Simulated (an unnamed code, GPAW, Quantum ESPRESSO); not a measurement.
# Simulated XPS, UPS and emission spectra of Mg

What would valence photoemission of Mg look like, and what sets its shape?

Method: DFT, PBE, plane-wave PAW, default files, scalar-relativistic, in the first sound run; inputs show where later runs differ, in the unnamed code, Quantum ESPRESSO 7.5 and GPAW 26.7.0.

### Step 1. The structure

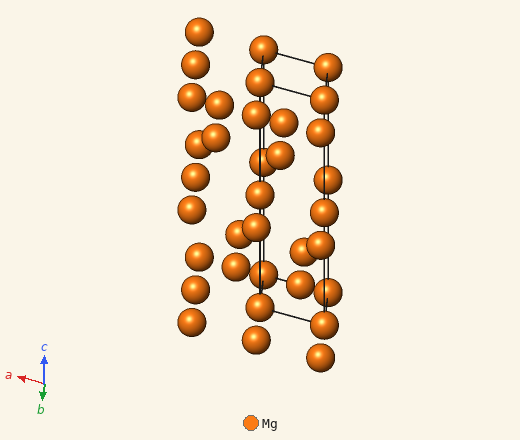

The cell as given, from a free direction (magnesium orange). 2×2×1 cells are drawn. Some periodic images of atoms are drawn too.

Coordinates:

```cif
data_structure
_symmetry_space_group_name_H-M 'P6_3/mmc'
_symmetry_Int_Tables_number 194
_cell_length_a 3.1768
_cell_length_b 3.1768
_cell_length_c 10.3189
_cell_angle_alpha 90.000
_cell_angle_beta 90.000
_cell_angle_gamma 120.000
_cell_volume 90.19
loop_
_atom_site_label
_atom_site_type_symbol
_atom_site_symmetry_multiplicity
_atom_site_Wyckoff_symbol
_atom_site_fract_x
_atom_site_fract_y
_atom_site_fract_z
_atom_site_occupancy
Mg1 Mg 2 c 0.66667 0.33333 0.75000 1
Mg2 Mg 2 a 0.00000 0.00000 0.50000 1
```

### Step 2. The base run

First the ground state, then the DOS by atom and shell, which the cross sections turn into spectra. The DOS is taken on a denser mesh than the density.

Input file input.yaml:

```yaml
crystal:
  lattice:
    - [3.1768261656, 0.0, 0.0]
    - [-1.5884130828, 2.7512121628, 0.0]
    - [0.0, 0.0, 10.31886201]
  atoms:
    - { symbol: Mg, position: [0.6666666667, 0.3333333333, 0.75] }
    - { symbol: Mg, position: [0.0, 0.0, 0.5] }
    - { symbol: Mg, position: [0.3333333333, 0.6666666667, 0.25] }
    - { symbol: Mg, position: [0.0, 0.0, 0.0] }
kpoints:
  mp_grid: { grid: [12, 12, 4] }
  band_path:
    path:
      - [[0.0, 0.0, 0.0], [0.5, 0.0, 0.0], [0.333333, 0.333333, 0.0], [0.0, 0.0, 0.0], [0.0, 0.0, 0.5], [0.5, 0.0, 0.5], [0.333333, 0.333333, 0.5], [0.0, 0.0, 0.5]]
      - [[0.5, 0.0, 0.5], [0.5, 0.0, 0.0]]
      - [[0.333333, 0.333333, 0.5], [0.333333, 0.333333, 0.0]]
    npoints: 10
scf:
  occupations: { method: fermi_dirac, width: 0.05 }
  n_extra_bands: 12
hamiltonian:
  xc: pbe
  pseudopotentials: { kind: paw }
output:
  forces: true
  stress: true
  dos:
    projected: true
    de: 0.05
    e_range: [-28, 12]
    nscf_kmesh: { grid: [24, 24, 6] }
  fatbands: true
  write_density: true
  write_potential: true
  elf: true
  volumetric_format: npy
```

On the command line:

```
$ dft run input.yaml --threads 4 --pin off --max-ram 8192MiB --backend cpu --events-out ev --progress --plain --runs-dir out
```

Numbers of over 12 decimals in the logs are rounded to 6 here.

The log of the run:

```text
scf.n_extra_bands = 12 over 20 filled bands (N_el = 40.0): the run solves 32 bands
Engine: dft, aarch64-unknown-linux-gnu
Pseudopotentials: kind: paw
Pseudopotential: Mg, paw, valence charge 10, recommended cutoff 420 eV (normal), Mg.paw
Functional definition: PBE
  parameter kappa = 0.804
  parameter beta = 0.066725
  exchange = pbe_x(kappa = kappa, mu = beta*pi^2/3)
  correlation = pbe_c(beta = beta)
Crystal: 4 atoms, lattice volume = 90.188 Å³
Basis set: ecut = 420 eV, 1775 PW (Γ), exchange–correlation on 48×48×144 points (8 copies of the dense FFT grid, shifted against one another)
Bands: 32, of which v1, the nominal top of the filled ones, is band 20 counted from 1 (19 counted from 0)
Symmetry: 24 space group operations
Space group: P63/mmc (ITA 194), of the structure as read, at distance tolerance 4.5e-5 Å
k-points: 57 of 576
Non-local potential: Mg, projectors of the file, l = 0: 3, l = 1: 2, l = 2: 1
PAW form: soft (Blöchl's): semilocal exchange-correlation on the pseudo side does not see the compensation charge
PAW one-centre angular grid: Mg, 110 points (default); XC on 64 Gauss nodes
Initial density: superposition of atomic densities (neutral atoms: chi_scale 0, normalization atom), corrected by the library's trained network
Initial wavefunctions: pseudopotential atomic-orbital guess
Functional: x = pbe(κ = 0.804, μ = 0.219515), c = pbe(β = 0.066725)
SCF iter   1: F=—  HF=-7695.182103 eV  |F-HF|=—  |Δ(HF+E_count)|=         —  Δρ=9.21e-4  dr2=9.29e-4  ethr=1.77e-3  ⟨swp⟩=6.7  Hψ=8733  notcnv=0  defer=75
preconditioner: auto → Kerker (q_TF=auto, 2.383 Å⁻¹)  [metal: Δε(μ)=0.032 eV  Ē_g=8.452 eV  σ=0.050 eV  W_gap=0.16  n_scr=24 (ndim 8)  ℏωp=11.1 eV  f_vac=0.000  D(μ)=2.03/eV (n_scr^D=6)]
SCF iter   2: F=—  HF=-7695.181459 eV  |F-HF|=—  |Δ(HF+E_count)|=   6.43e-4  Δρ=6.31e-4  dr2=4.50e-4  ethr=2.32e-6  ⟨swp⟩=2.0  Hψ=2849  notcnv=0  defer=152
SCF iter   3: F=—  HF=-7695.181490 eV  |F-HF|=—  |Δ(HF+E_count)|=   3.10e-5  Δρ=2.34e-4  dr2=3.02e-5  ethr=1.12e-6  ⟨swp⟩=2.0  Hψ=2520  notcnv=0  defer=152
SCF iter   4: F=—  HF=-7695.181486 eV  |F-HF|=—  |Δ(HF+E_count)|=   4.62e-6  Δρ=1.01e-4  dr2=4.39e-6  ethr=7.54e-8  ⟨swp⟩=2.0  Hψ=2384  notcnv=0  defer=152
SCF iter   5: F=—  HF=-7695.181483 eV  |F-HF|=—  |Δ(HF+E_count)|=   2.30e-6  Δρ=4.68e-5  dr2=6.34e-7  ethr=1.10e-8  ⟨swp⟩=2.0  Hψ=2730  notcnv=0  defer=152
SCF iter   6: F=-7695.181482 eV  HF=-7695.181482 eV  |F-HF|=9.77e-8  |Δ(HF+E_count)|=   9.44e-7  Δρ=1.17e-5  dr2=4.51e-8  ethr=2.50e-10  ⟨swp⟩=11.6  Hψ=11596  notcnv=0
SCF 1 converged in 6 iterations: F = -7695.181482 eV  dr2 = 4.51e-8
  greatest PAW one-centre occupation: 1.000 electrons in one spin orbital (limit 2), on the Mg atom at site 2 (counted from 0), in its partial waves of l = 0
NSCF: frozen V_eff on 93 k-points
NSCF: frozen V_eff on 244 k-points
SCF converged after 6 iterations
Free energy (F): -7695.181482 eV
Harris-Foulkes:  -7695.181482 eV  (|F-HF|=9.77e-8)
Internal energy: -7695.165102 eV  (E = F + TS)
E sigma→0 (E₀):  -7695.173292 eV
Entropy (-TS):   -0.016381 eV (-4.095 meV/atom)
Fermi energy:    5.742208 eV
--- Per-component energies (eV) ---
  E_band       = -1423.225251
  E_kinetic    = 299.822824
  E_local      = -6453.085711  (includes V_loc(G=0)·N_el)
  E_nonlocal   = 382.780281
  E_hartree    = 2303.464847
  E_xc         = -113.937963
  E_vxc        = -146.995845  (∫ρ·V_xc dr)
  E_paw        = -1169.918517  (= ΣΔE_a)
  E_vpaw       = -112.690370  (= ΣTr[D̂ρ^β])
  E_aug_tail   = -0.000012  (compensation charges beyond the density's cutoff)
  E_ewald      = -2944.290850
  E_smearing   = -0.016381  (= −TS)
  E_closure    = -0.000000  (closes the sum)
  Σ components = -7695.181482   (vs F -7695.181482, Δ=0.00e0)
--- Forces (eV/Å), atoms counted from 1 ---
  atom   1  Mg     0.00000000     0.00000000     0.00000000
  atom   2  Mg    -0.00000000    -0.00000000     0.00000000
  atom   3  Mg    -0.00000000    -0.00000000     0.00000000
  atom   4  Mg     0.00000000    -0.00000000    -0.00000000
  max |Σ_I F_I| component: 9.25e-18 eV/Å
--- Stress (GPa, compression-positive) ---
        0.949551       0.000000       0.000000
        0.000000       0.949551       0.000000
        0.000000       0.000000       0.315809
  P = ⅓ Tr σ = 0.7383 GPa (7.383 kbar)
--- Band table (eV; the first three rows and the last of 57) ---
  k-point 0: bands = [... 16 lower, -1.2093, 0.2016, 0.2020, 4.0904, 4.5563, 10.8697, 10.8787, 16.8630, ... 8 higher]
  k-point 1: bands = [... 16 lower, -1.1204, -0.4126, 0.9851, 3.0345, 5.7646, 9.0309, 12.8381, 16.8847, ... 8 higher]
  k-point 2: bands = [... 16 lower, -0.8542, -0.8542, 1.9324, 1.9324, 7.3235, 7.3235, 14.8869, 14.8869, ... 8 higher]
  k-point 56: bands = [... 16 lower, 5.4011, 5.4011, 5.5021, 5.5021, 5.6245, 5.6245, 7.7685, 7.7685, ... 8 higher]
```

Run time: 7.4 s. Hardware: 4 threads of Arm Neoverse V2, shared host; peak memory 0.59 GiB; 27 s of CPU time.

Numbers from this step:

| Item | Value |
| --- | --- |
| free energy | -7695.1815 eV |
| energy at zero smearing | -7695.1733 eV |
| smearing term TS | 0.01638 eV |
| Fermi energy | 5.742 eV |
| symmetry operations | 24 |
| pressure | 0.7383 GPa |
| zero of energy | Fermi level |
| share of occupied states in no projected shell | 0.2706 of the occupied states in the window |
| DOS at the Fermi level | 1.602 states/eV/cell |

Electronic bands along the path, in eV, zero at the Fermi level; # counts the bands kept:

```tsv
point	#1	#2	#3	#4	#5	#6	#7	#8
Γ	-7.02	-5.61	-5.61	-1.72	-1.25	5.06	5.07	11.06
M	-2.17	-2.16	-1.10	-1.07	-0.52	-0.48	2.77	2.94
K	-0.62	-0.62	-0.59	0.19	0.41	0.41	1.06	1.06
Γ	-7.02	-5.61	-5.61	-1.72	-1.25	5.06	5.07	11.06
A	-6.66	-6.66	-3.87	-3.87	1.52	1.52	9.08	9.08
L	-1.89	-1.89	-1.77	-1.77	0.68	0.68	1.13	1.13
H	-0.41	-0.41	-0.30	-0.30	-0.18	-0.18	1.96	1.96
A	-6.66	-6.66	-3.87	-3.87	1.52	1.52	9.08	9.08
jump to L	-1.89	-1.89	-1.77	-1.77	0.68	0.68	1.13	1.13
M	-2.17	-2.16	-1.10	-1.07	-0.52	-0.48	2.77	2.94
jump to H	-0.41	-0.41	-0.30	-0.30	-0.18	-0.18	1.96	1.96
K	-0.62	-0.62	-0.59	0.19	0.41	0.41	1.06	1.06
```

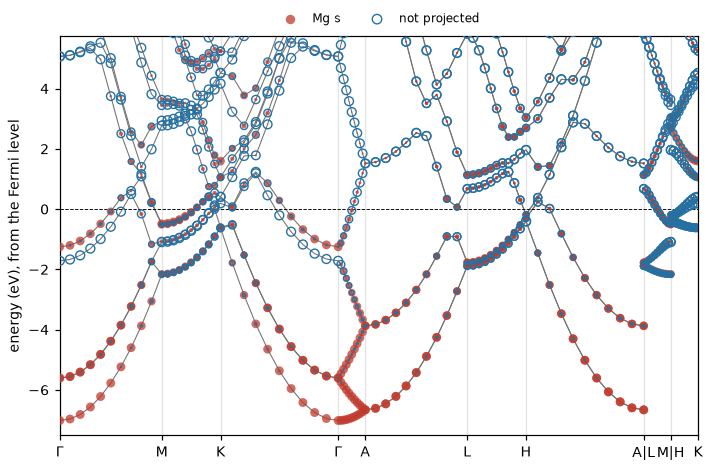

Electronic bands along the path; dots are coloured as in the legend, and their area grows with the weight.

The DOS has structure finer than the step of the table below, so its rows give means over 1 eV, whole bins alone (the curve runs from -8.47 to 6.83 eV). Peaks (eV: height): total -1.2: 1.82, 0.6: 2.10, 1.7: 2.25, 2.9: 2.34; Mg 3s -3.0: 1.13, 0.5: 0.693; Mg 3p* 1.7: 1.88.

* holds the states left over by the projection beside any projected weight of its own. DOS against E, zero at the Fermi level; means over each step; values in states/eV/cell:

```tsv
E (eV)	total	Mg 3s	Mg 3p*
-7	0.145	0.145	1.2e-4
-6	0.611	0.608	0.00223
-5	0.884	0.871	0.0132
-4	1.10	1.05	0.0536
-3	1.30	1.12	0.173
-2	1.51	1.02	0.483
-1	1.65	0.713	0.940
0	1.66	0.603	1.06
1	1.85	0.445	1.40
2	1.96	0.304	1.66
3	2.10	0.274	1.83
4	2.14	0.198	1.94
5	2.25	0.188	2.06
6	2.45	0.139	2.31
```

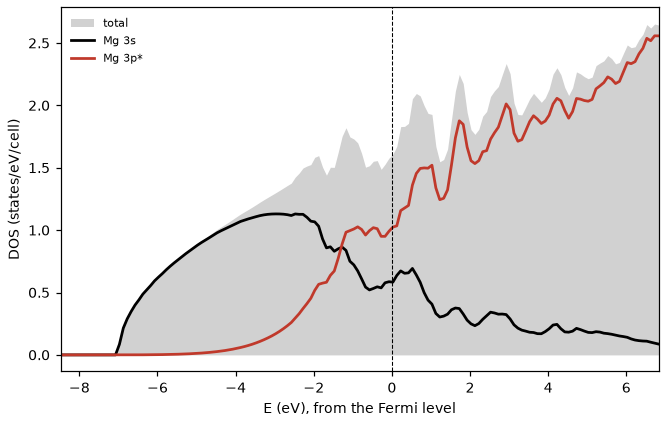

DOS, plotted against E.

Sums over each group's atoms; a table of it gives point samples, which can step over narrow peaks. DOS of the group against E, zero at the Fermi level; values in states/eV:

```tsv
E (eV)	Mg2: Mg 3s	Mg1: Mg 3s
-8	0	0
-6	0.308	0.308
-4	0.526	0.526
-2	0.544	0.515
0	0.302	0.292
2	0.143	0.119
4	0.0908	0.113
6	0.0712	0.0702
```

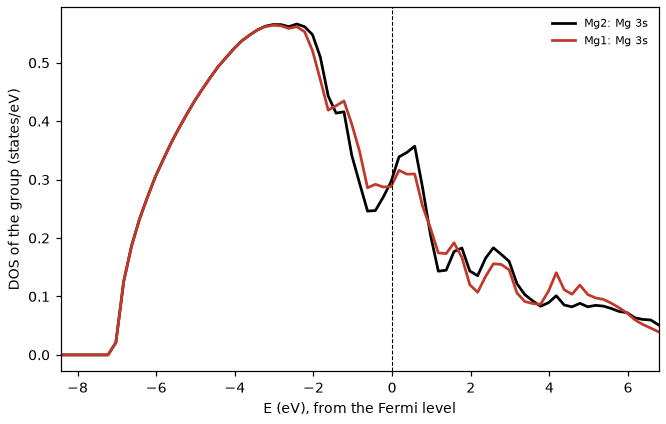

DOS of the group, plotted against E.

This run's widths, added to any smearing of the DOS itself: Gaussian 0.45 eV, Lorentzian 0.05 eV plus 0.08 an eV of depth. The intensity by binding energy, zero at the Fermi level; values in % of the maximum within 13 eV:

```tsv
binding energy (eV)	21.2 eV	40.8 eV	1486.7 eV	9251.7 eV
-1	1.89	1.96	1.76	1.73
0	40.5	46.9	32.1	29.8
1	87.2	97.9	72.9	69.0
2	98.4	99.7	95.2	94.0
3	95.8	91.9	99.0	99.4
4	85.0	79.8	89.8	90.8
5	68.4	63.7	73.0	73.9
6	46.2	42.9	49.4	50.1
7	15.0	13.9	16.0	16.2
8	3.12	2.92	3.31	3.35
```

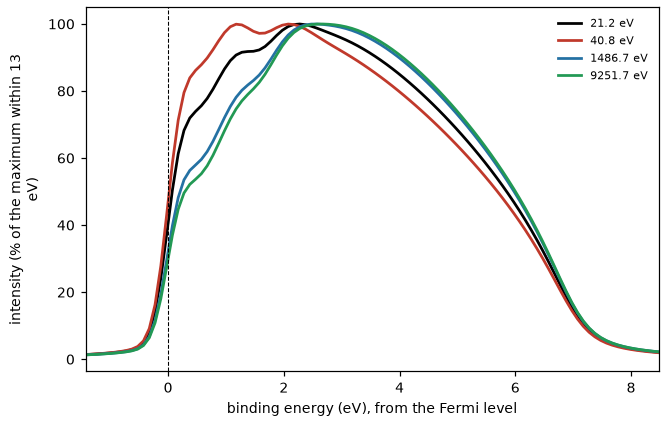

Intensity, plotted against binding energy.

Maxima picked by a test of local sharpness, so broad peaks and shoulders can be missing; peaks within 0.45 eV of a curve's cut are left out. Valence peaks, by row:

```tsv
photon energy (eV)	binding energy (eV)	height (% of the maximum within 13 eV)	main shell	its share (%)
21.2	2.25	100	Mg 3s	90.12
40.8	2.1	99.99	Mg 3s	81.57
40.8	1.2	100	Mg 3s	63.34
1487	2.55	100	Mg 3s	98.27
9252	2.65	100	Mg 3s	99.72
```

Shapes are the site's partial DOS without matrix elements, which overweights lines from ligand s bands. Table of intensity, Mg L2,3 by emission energy less the core level's binding energy, zero at the Fermi level; read off at these points:

```tsv
emission energy less the core level's binding energy (eV)	intensity, Mg L2,3 (% of the unpolarised maximum)
-8.0	2.92
-7.0	15.2
-6.0	50.1
-5.0	73.9
-4.0	90.8
-3.0	99.5
-2.6	100.0
-2.0	94.5
-1.0	68.4
0.0	29.5
1.0	1.22
```

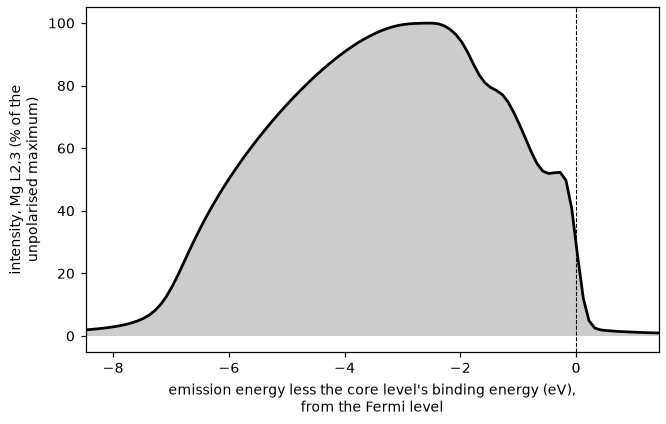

Intensity, Mg L2,3, plotted against emission energy less the core level's binding energy.

Sums over each group's atoms; left-over states aren't shared out by site. Site centres, by row:

```tsv
group	element	shell	occupied states	centre of occupied part (eV)	centre up to the window's top (eV)
Mg1	Mg	3s	2.918	-3.318	-1.891
Mg2	Mg	3s	2.893	-3.349	-1.909
```

Shapes are the site's partial DOS without matrix elements, which overweights lines from ligand s bands. Emission peaks, by row:

```tsv
line	energy (eV)	height (%)
Mg L2,3	-2.55	100
Mg L2,3	-0.3	52.42
```

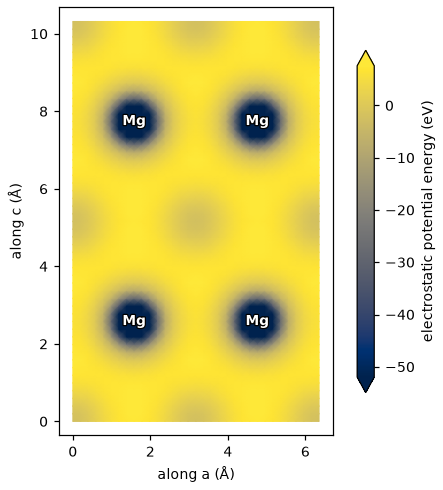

Electrostatic potential energy in the ac plane at fractional y = 0.000, with atoms of Mg within 0.2 Å of it. With pseudopotentials it is smooth inside the atoms' cores, unlike the true potential. The map starts off the cell's origin, so that atoms lie inside it.

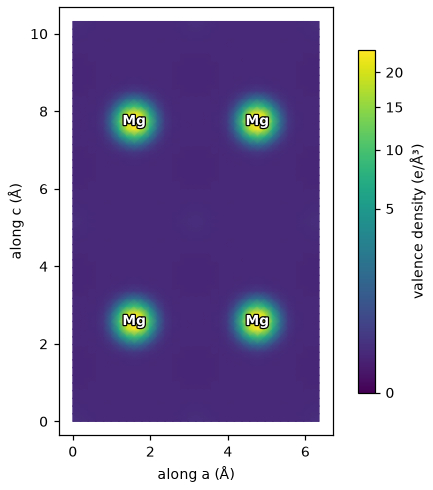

Valence density in the ac plane at fractional y = 0.000, with atoms of Mg within 0.2 Å of it. It is the smooth field of the valence electrons, not physical close to the nuclei. The map starts off the cell's origin, so that atoms lie inside it. The colour scale is stretched toward low values.

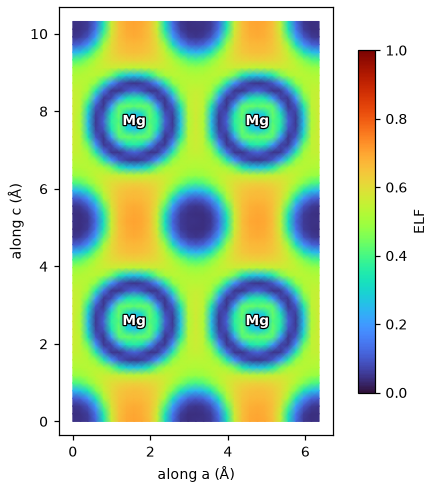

ELF in the ac plane at fractional y = 0.000, with atoms of Mg within 0.2 Å of it. It is the smooth field of the valence electrons, not physical close to the nuclei. The map starts off the cell's origin, so that atoms lie inside it.

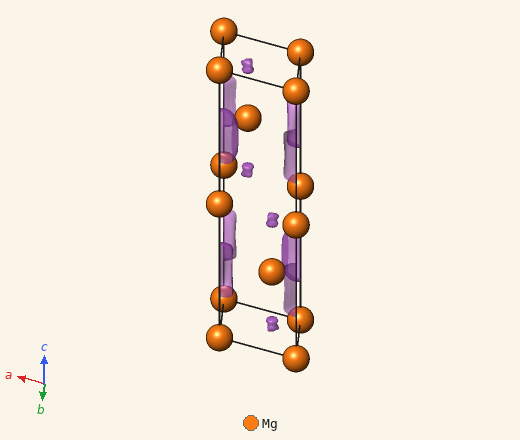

Surface of ELF = 0.62.

Recipe: projected DOS times atomic cross section and asymmetry factor (unpolarised light, 54.7° from the beam), occupied states only, Fermi edge at 20 K, a Lorentzian width of 0.05 eV growing by 0.08 eV per eV of binding energy, and a resolution of 0.45 eV. Curves are cut 10 eV under the photon energy, above any shell that the free atom's threshold puts out of reach, or at the lower edge of the window: 8.5 eV at 21.2 eV, 8.5 eV at 40.8 eV, 8.5 eV at 1486.7 eV and 8.5 eV at 9251.7 eV. A star in tables and legends marks shells that hold the states left over by the projection (27.1 % of the filled ones), a stand-in for orbitals that the files don't project on. Matrix elements of the solid and inelastic losses aren't modelled, nor non-dipole terms, which matter above 3 keV.

How the area divides among the shells (%):

```tsv
shell	21.2 eV	40.8 eV	1486.7 eV	9251.7 eV
Mg 3s	89.5	83.0	97.5	99.5
Mg 3p*	10.5	17.0	2.5	0.5
```

At the Fermi level the DOS is 1.60 states/eV a cell.

[end of part 1 of 7]

[Logs are printed without paths, hosts, clocks, repeated set-up lines and the standing remarks that a program may print on its own settings, such as how far it seeks lower states.]

[Hosts, paths, dates, database ids (printed as entryN), source tags and the programs' standing remarks are cut or masked in the printed files.]

[Maps of the electrostatic potential energy from the unnamed code leave out the sawtooth potential of an applied field or a dipole correction, so their vacuum need not be flat; work functions include it.]

[Peak lists hold at most the 14 tallest peaks of each spectrum; further lines can be left out.]
